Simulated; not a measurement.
## LaSb: what the settings do to the optical spectrum

Settings are changed, step by step, from a base run on LaSb.

Method: DFT, PBE, plane-wave PAW, default files, scalar-relativistic, independent-particle optical response without local fields.

### Step 1. Starting point

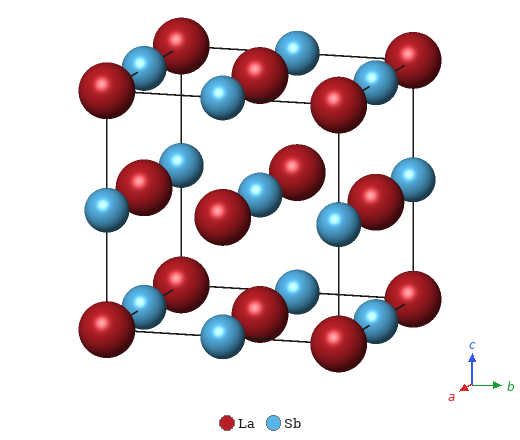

The starting structure, seen slightly off an axis (lanthanum red, antimony blue). This picture shows the conventional cell, with its axes. Some periodic images of atoms are drawn too.

### Step 2. Spectrum

With the density converged, the vertical transitions are summed over the zone.

Contents of input.yaml:

```yaml
crystal:
  lattice:
    - [0.0, 3.245, 3.245]
    - [3.245, 0.0, 3.245]
    - [3.245, 3.245, 0.0]
  atoms:
    - { symbol: La, position: [0.0, 0.0, 0.0] }
    - { symbol: Sb, position: [0.5, 0.5, 0.5] }
kpoints:
  mp_grid: { grid: [8, 8, 8] }
scf:
  occupations: { method: fermi_dirac, width: 0.1 }
hamiltonian:
  xc: pbe
  pseudopotentials: { kind: paw }
output:
  optics:
    e_range: [0, 30]
    de: 0.05
    sigma: 0.2
    drude_damping: 0.1
    nscf_kmesh: { grid: [11, 11, 11] }
    bands: auto
```

Command:

```console
$ dft run input.yaml --threads 2 --pin off --max-ram 5120MiB --backend cpu --events-out ev --progress --plain --runs-dir out
```

Numbers of over 12 decimals in the logs are rounded to 6 here.

The program printed:

```text
[...]
Crystal: 2 atoms, lattice volume = 68.340 Å³
Basis set: ecut = 420 eV, 1363 PW (Γ)
Bands: 17, of which v1, the nominal top of the filled ones, is band 13 counted from 1 (12 counted from 0)
[...]
Space group: Fm-3m (ITA 225), of the structure as read, at distance tolerance 4.1e-5 Å
k-points: 29 of 512
[...]
preconditioner: auto → none  [insulator: Δε(μ)=0.288 eV  Ē_g=10.631 eV  σ=0.100 eV  W_gap=0.60  n_scr=14 (ndim 8)  ℏωp=16.8 eV  f_vac=0.000  D(μ)=0.28/eV (n_scr^D=0)  ε∞_Penn≈3.5]
[...]
SCF 1 converged in 9 iterations: F = -12737.131918 eV  dr2 = 1.25e-12
[...]
SCF converged after 9 iterations
Free energy (F): -12737.131918 eV
[...]
Fermi energy:    9.661851 eV
[...]
(head of the table of spectra)
# intraband_term = drude
# n_periodic_directions = 3
# eps1_interband_at_0(xx yy zz xy xz yz) = 37.369933 37.369933 37.369933 -0.000000 0.000000 0.000000
# eps1_interband_at_0_completed(xx yy zz) = 37.390880 37.390880 37.390880
# k_sum = mesh_cells
# eps2_relative_error = 0.0003
# drude_weight_relative_error = 0.0013
# eps1_interband_at_0_relative_error = 0.0037
# f_sum_interband_n_eff(xx yy zz) = 23.770607 23.770607 23.770607
# f_sum_interband_n_eff_momentum_only(xx yy zz) = 15.759167 15.759167 15.759167
# fermi_ev = 9.689398
# fermi_mp_grid = 11 11 11
# fermi_mp_shift = 0 0 0
# occupation_method = fermi_dirac
# smearing_width_ev = 1e-1
# drude_damping_ev = 1e-1
# drude_plasma_energy_squared_ev2(xx yy zz xy xz yz) = 2.943798 2.943798 2.943798 0.000000 -0.000000 0.000000
# drude_plasma_energy_ev(xx yy zz) = 1.715750 1.715750 1.715750
# f_sum_intraband_n_eff(xx yy zz) = 0.145904 0.145904 0.145904
# f_sum_n_eff(xx yy zz) = 23.916511 23.916511 23.916511 of n_electrons = 26.000000
```

Elapsed: 1.8 min, on 2 threads of Intel Xeon 6975P-C (Granite Rapids), shared host; peak memory 1.3 GiB.

Numbers from this step:

```
main peak of the optical conductivity above 1 eV, first axis : 20.23 eV
centre of weight of the strongest loss peak in the window    : 22.58 eV
Drude plasma energy, first axis                              : 1.716 eV
bands summed                                                 : 66
spectra valid up to                                          : 32.81 eV
program's estimate of the k-sum error in Im epsilon          : 0.03 %
electrons in the f-sum                                       : 23.92
```

The Im ε, any direction has structure finer than the step of the table below, so its rows give means over 2 eV, whole bins alone (the curve runs from 0.3 to 30 eV). Peaks (eV: height): 3.2: 13.2, 4.7: 11.5, 20.2: 2.93.

Table of Im ε, any direction by photon energy; means over each step:

```tsv
photon energy (eV)	Im ε, any direction
2	12.0
4	10.8
6	6.67
8	1.58
10	1.39
12	0.871
14	0.283
16	0.248
18	1.05
20	2.12
22	0.556
24	0.354
26	0.271
28	0.152
```

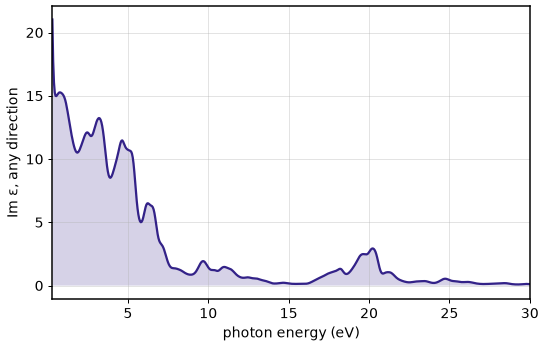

Im ε, any direction against photon energy.

### Step 3. Denser mesh, 15×15×15

The spectrum is a sum over the zone, so the mesh is the first thing to converge.

Changes to input.yaml since step 2:

```diff
@@ -21,3 +21,3 @@
     drude_damping: 0.1
-    nscf_kmesh: { grid: [11, 11, 11] }
+    nscf_kmesh: { grid: [15, 15, 15] }
     bands: auto
```

The program printed:

```text
[...]
Crystal: 2 atoms, lattice volume = 68.340 Å³
Basis set: ecut = 420 eV, 1363 PW (Γ)
Bands: 17, of which v1, the nominal top of the filled ones, is band 13 counted from 1 (12 counted from 0)
[...]
k-points: 29 of 512
[...]
SCF 1 converged in 9 iterations: F = -12737.131918 eV  dr2 = 1.25e-12
[...]
SCF converged after 9 iterations
Free energy (F): -12737.131918 eV
[...]
Fermi energy:    9.661851 eV
[...]
(head of the table of spectra)
# intraband_term = drude
# n_periodic_directions = 3
[...]
# eps1_interband_at_0_completed(xx yy zz) = 37.395546 37.395546 37.395546
# k_sum = mesh_cells
# eps2_relative_error = 0.0007
# drude_weight_relative_error = 0.0104
# eps1_interband_at_0_relative_error = 0.0037
# f_sum_interband_n_eff(xx yy zz) = 23.764842 23.764842 23.764842
# f_sum_interband_n_eff_momentum_only(xx yy zz) = 15.759076 15.759076 15.759076
# fermi_ev = 9.689413
# fermi_mp_grid = 15 15 15
# fermi_mp_shift = 0 0 0
# occupation_method = fermi_dirac
# smearing_width_ev = 1e-1
# drude_damping_ev = 1e-1
[...]
# drude_plasma_energy_ev(xx yy zz) = 1.715846 1.715846 1.715846
# f_sum_intraband_n_eff(xx yy zz) = 0.145920 0.145920 0.145920
# f_sum_n_eff(xx yy zz) = 23.910762 23.910762 23.910762 of n_electrons = 26.000000
```

It took 97 s on 2 threads; peak memory 1.5 GiB; 3 min of CPU time.

Numbers from this step:

```
program's estimate of the k-sum error in Im epsilon : 0.07 %
electrons in the f-sum                              : 23.91
```

The Im ε has structure finer than the step of the table below, so its rows give means over 1 eV, whole bins alone (the curve runs from 0.3 to 30 eV). Peaks (eV: height): base run 3.2: 13.2, 4.7: 11.5, 20.2: 2.93; denser mesh, 15×15×15 3.2: 13.2, 4.7: 11.5, 20.2: 2.93.

The runs together. The Im ε by photon energy; means over each step:

```tsv
photon energy (eV)	base run	denser mesh, 15×15×15
1	14.4	14.4
2	11.2	11.2
3	12.5	12.5
4	9.63	9.63
5	10.5	10.5
6	5.94	5.94
7	3.81	3.81
8	1.34	1.34
9	1.06	1.06
10	1.52	1.52
11	1.33	1.33
12	0.763	0.763
13	0.532	0.532
14	0.228	0.228
15	0.174	0.174
16	0.174	0.174
17	0.658	0.658
18	1.15	1.15
19	1.51	1.51
20	2.63	2.63
21	1.15	1.15
22	0.456	0.456
23	0.319	0.319
24	0.282	0.282
25	0.434	0.434
26	0.278	0.278
27	0.145	0.145
28	0.166	0.166
29	0.121	0.121
```

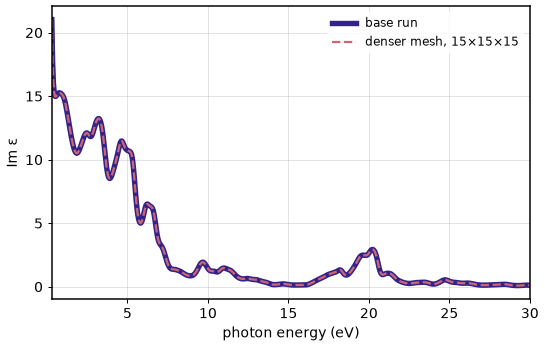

Im ε, plotted against photon energy.

The conductivity's main peak above 1 eV stays at 20.2 eV, the Drude plasma energy along the first axis stays at 1.72 eV and the centre of weight of the strongest loss peak stays at 22.6 eV, at about the same cost.

### Step 4. Cutoff, 300 eV

The plane-wave cutoff bounds the basis of the wave functions.

Changes to input.yaml since step 3:

```diff
@@ -15,2 +15,4 @@
   pseudopotentials: { kind: paw }
+basis:
+  ecutwfc: 300
 output:
@@ -21,3 +23,3 @@
     drude_damping: 0.1
-    nscf_kmesh: { grid: [15, 15, 15] }
+    nscf_kmesh: { grid: [11, 11, 11] }
     bands: auto
```

The program printed:

```text
Warning: basis.ecutwfc = 300 eV is below the records' recommended 420 eV, and the density's cutoff is lower with it unless basis.ecutrho_ratio is high enough to keep the records' density cutoff: compare with a run at a higher cutoff
[...]
Crystal: 2 atoms, lattice volume = 68.340 Å³
Basis set: ecut = 300 eV, 869 PW (Γ)
Bands: 17, of which v1, the nominal top of the filled ones, is band 13 counted from 1 (12 counted from 0)
[...]
k-points: 29 of 512
[...]
SCF 1 converged in 10 iterations: F = -12736.993962 eV  dr2 = 7.61e-13
[...]
SCF converged after 10 iterations
Free energy (F): -12736.993962 eV
[...]
Fermi energy:    9.666018 eV
[...]
(head of the table of spectra)
# intraband_term = drude
# n_periodic_directions = 3
[...]
# eps1_interband_at_0_completed(xx yy zz) = 37.694239 37.694239 37.694239
# k_sum = mesh_cells
# eps2_relative_error = 0.0004
# drude_weight_relative_error = 0.0013
# eps1_interband_at_0_relative_error = 0.0037
# f_sum_interband_n_eff(xx yy zz) = 23.767586 23.767586 23.767586
# f_sum_interband_n_eff_momentum_only(xx yy zz) = 15.741652 15.741652 15.741652
# fermi_ev = 9.693709
# fermi_mp_grid = 11 11 11
# fermi_mp_shift = 0 0 0
# occupation_method = fermi_dirac
# smearing_width_ev = 1e-1
# drude_damping_ev = 1e-1
[...]
# drude_plasma_energy_ev(xx yy zz) = 1.733958 1.733958 1.733958
# f_sum_intraband_n_eff(xx yy zz) = 0.149017 0.149017 0.149017
# f_sum_n_eff(xx yy zz) = 23.916603 23.916603 23.916603 of n_electrons = 26.000000
```

Run time: 82 s. Hardware: 2 threads; peak memory 1.2 GiB.

This step gave:

| Item | Value |
| --- | --- |
| Drude plasma energy, first axis | 1.734 eV |
| program's estimate of the k-sum error in Im epsilon | 0.04 % |
| electrons in the f-sum | 23.92 |

The Im ε has structure finer than the step of the table below, so its rows give means over 2 eV, whole bins alone (the curve runs from 0.3 to 30 eV). Peaks (eV: height): base run 3.2: 13.2, 4.7: 11.5, 20.2: 2.93; cutoff, 300 eV 3.2: 13.2, 4.7: 11.5, 20.2: 2.93.

The runs together. Table of Im ε by photon energy; means over each step:

```tsv
photon energy (eV)	base run	cutoff, 300 eV
2	12.0	12.1
4	10.8	10.8
6	6.67	6.65
8	1.58	1.57
10	1.39	1.38
12	0.871	0.869
14	0.283	0.281
16	0.248	0.245
18	1.05	1.04
20	2.12	2.12
22	0.556	0.556
24	0.354	0.352
26	0.271	0.271
28	0.152	0.151
```

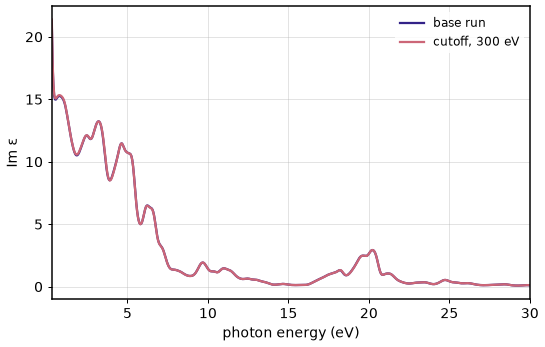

Im ε against photon energy.

The conductivity's main peak above 1 eV stays at 20.2 eV, the Drude plasma energy along the first axis goes from 1.72 to 1.73 eV and the centre of weight of the strongest loss peak stays at 22.6 eV, in 76 % of the base run's time.

### Step 5. One more variant

In this try the input is made faulty on purpose, to show what that does.

input.yaml, the sections that differ from step 4:

```yaml
scf:
  occupations: { method: fermi_dirac, width: 0.1 }
  max_iter: 60
output:
  optics:
    e_range: [0, 30]
    de: 0.05
    sigma: 1.5
    drude_damping: 0.1
    nscf_kmesh: { grid: [11, 11, 11] }
    bands: auto
# crystal, kpoints, hamiltonian: as in step 4
# basis: removed
```

The program printed:

```text
[...]
Crystal: 2 atoms, lattice volume = 68.340 Å³
Basis set: ecut = 420 eV, 1363 PW (Γ)
Bands: 17, of which v1, the nominal top of the filled ones, is band 13 counted from 1 (12 counted from 0)
Symmetry: 48 space group operations
[...]
k-points: 29 of 512
[...]
SCF iter   1: F=—  HF=-12737.133303 eV  |F-HF|=—  |Δ(HF+E_count)|=         —  Δρ=1.40e-3  dr2=2.60e-3  ethr=1.77e-3  ⟨swp⟩=4.9  Hψ=2107  notcnv=0
[...]
SCF iter   9: F=-12737.131918 eV  HF=-12737.131918 eV  |F-HF|=7.28e-12  |Δ(HF+E_count)|=  2.40e-10  Δρ=4.72e-8  dr2=1.25e-12  ethr=1.00e-12  ⟨swp⟩=3.0  Hψ=2005  notcnv=0
SCF 1 converged in 9 iterations: F = -12737.131918 eV  dr2 = 1.25e-12
[...]
NSCF: frozen V_eff on 56 k-points
output.optics: what the bands over the 74 summed would add to eps1, eps2 and the energy-loss function is held between a lower and an upper bound (4 Lanczos steps). eps1, eps2 and their loss function (loss_summed_bands) are given on every row as the summed bands alone make them. Along an axis, on a row where the two bounds hold the loss function to about 1 % of the greater of itself and 0.5 % of |1/eps|, its cell (loss_completed) is given, with the completed eps1 and eps2 that it is formed of (a cell that is left empty reads nan in the table and null in the record). The two bounds hold it so along every axis on all 600 rows up to 30.000 eV. [rest of the remark cut]
SCF converged after 9 iterations
Free energy (F): -12737.131918 eV
[...]
Internal energy: -12737.121129 eV  (E = F + TS)
E sigma→0 (E₀):  -12737.126523 eV
Entropy (-TS):   -0.010789 eV (-5.394 meV/atom)
Fermi energy:    9.661851 eV
[...]
--- Band table (eV; the first three rows and the last of 29) ---
  k-point 0: bands = [... 9 lower, 0.7048, 9.8477, 9.8477, 9.8477, 10.9377, 10.9377, 10.9377, 11.5735]
  k-point 1: bands = [... 9 lower, 0.8709, 9.0711, 9.3694, 9.3694, 10.9834, 11.1096, 11.1096, 11.7132]
  k-point 2: bands = [... 9 lower, 1.2988, 7.8231, 8.6638, 8.6638, 11.0739, 11.4353, 11.4353, 11.8311]
  k-point 28: bands = [... 9 lower, 1.5663, 7.8946, 8.2646, 8.2646, 11.3526, 11.3526, 11.7859, 11.7859]
```

It took 2 min on 2 threads; peak memory 1.2 GiB; 3.8 min of CPU time.

Reading the cycles: dr2 is the Hartree energy of the density residual (eV), the measure of convergence; HF is the Harris–Foulkes estimate of the energy, which meets the free energy F at convergence.

The run finished. A setting was moved off its sound value on purpose, so it serves as a test and not as the result.

The fault put into the input: lines several electronvolts wide (output.optics.sigma = 1.5).

The cure is to go back to the base run's input.

The conductivity's main peak above 1 eV, at 20.2 eV before, now lies at 4.87 eV, the Drude plasma energy along the first axis stays at 1.72 eV and the centre of weight of the strongest loss peak goes from 22.6 to 23.5 eV, at about the same cost. The lines are 1.5 eV wide here and 0.2 eV there, which moves peaks by itself.

The Im ε has structure finer than the step of the table below, so its rows give means over 2 eV, whole bins alone (the curve runs from 0.3 to 30 eV). Peaks (eV: height): sound run 3.2: 13.2, 4.7: 11.5, 20.2: 2.93; this run 2.5: 11.5, 19.8: 1.78.

The runs together. Table of Im ε by photon energy; means over each step:

```tsv
photon energy (eV)	sound run	this run
2	12.0	10.9
4	10.8	10.3
6	6.67	6.50
8	1.58	2.38
10	1.39	1.31
12	0.871	0.856
14	0.283	0.347
16	0.248	0.391
18	1.05	1.13
20	2.12	1.66
22	0.556	0.778
24	0.354	0.354
26	0.271	0.270
28	0.152	0.161
```

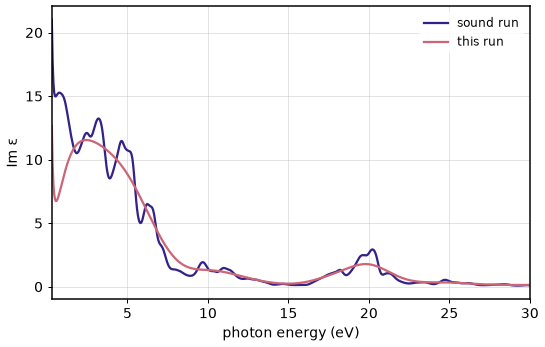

Im ε, plotted against photon energy.

### Step 6. Electronic temperature

Against step 2, at the same geometry, the smearing width changes.

Changes to input.yaml since step 5:

```diff
@@ -11,4 +11,3 @@
 scf:
-  occupations: { method: fermi_dirac, width: 0.1 }
-  max_iter: 60
+  occupations: { method: fermi_dirac, width: 0.05 }
 hamiltonian:
@@ -20,3 +19,3 @@
     de: 0.05
-    sigma: 1.5
+    sigma: 0.2
     drude_damping: 0.1
```

Narrower smearing comes nearer the zero-temperature value but asks more of the mesh.

The program printed:

```text
[...]
Crystal: 2 atoms, lattice volume = 68.340 Å³
Basis set: ecut = 420 eV, 1363 PW (Γ)
Bands: 17, of which v1, the nominal top of the filled ones, is band 13 counted from 1 (12 counted from 0)
[...]
k-points: 29 of 512
[...]
SCF 1 converged in 9 iterations: F = -12737.128128 eV  dr2 = 1.80e-12
[...]
SCF converged after 9 iterations
Free energy (F): -12737.128128 eV
[...]
Fermi energy:    9.600414 eV
[...]
(head of the table of spectra)
# intraband_term = drude
# n_periodic_directions = 3
[...]
# eps1_interband_at_0_completed(xx yy zz) = 35.776855 35.776855 35.776855
# k_sum = mesh_cells
# eps2_relative_error = 0.0003
# drude_weight_relative_error = 0.0086
# eps1_interband_at_0_relative_error = 0.0056
# f_sum_interband_n_eff(xx yy zz) = 23.574874 23.574874 23.574874
# f_sum_interband_n_eff_momentum_only(xx yy zz) = 15.766226 15.766226 15.766226
# fermi_ev = 9.677444
# fermi_mp_grid = 11 11 11
# fermi_mp_shift = 0 0 0
# occupation_method = fermi_dirac
# smearing_width_ev = 5e-2
# drude_damping_ev = 1e-1
[...]
# drude_plasma_energy_ev(xx yy zz) = 1.531531 1.531531 1.531531
# f_sum_intraband_n_eff(xx yy zz) = 0.116255 0.116255 0.116255
# f_sum_n_eff(xx yy zz) = 23.691129 23.691129 23.691129 of n_electrons = 26.000000
```

The job ended after 92 s (2 threads; peak memory 1.3 GiB; 3 min of CPU time).

This step gave:

```
Drude plasma energy, first axis                     : 1.532 eV
bands summed                                        : 65
spectra valid up to                                 : 32.43 eV
program's estimate of the k-sum error in Im epsilon : 0.03 %
electrons in the f-sum                              : 23.69
```

The Fermi-Dirac width of 0.05 eV acts as an electron temperature of 580 K in the carriers' term.

[end of part 1 of 2]

[Logs are printed without paths, hosts, clocks, repeated set-up lines and the standing remarks that a program may print on its own settings, such as how far it seeks lower states.]

[Hosts, paths, dates, database ids (printed as entryN), source tags and the programs' standing remarks are cut or masked in the printed files.]
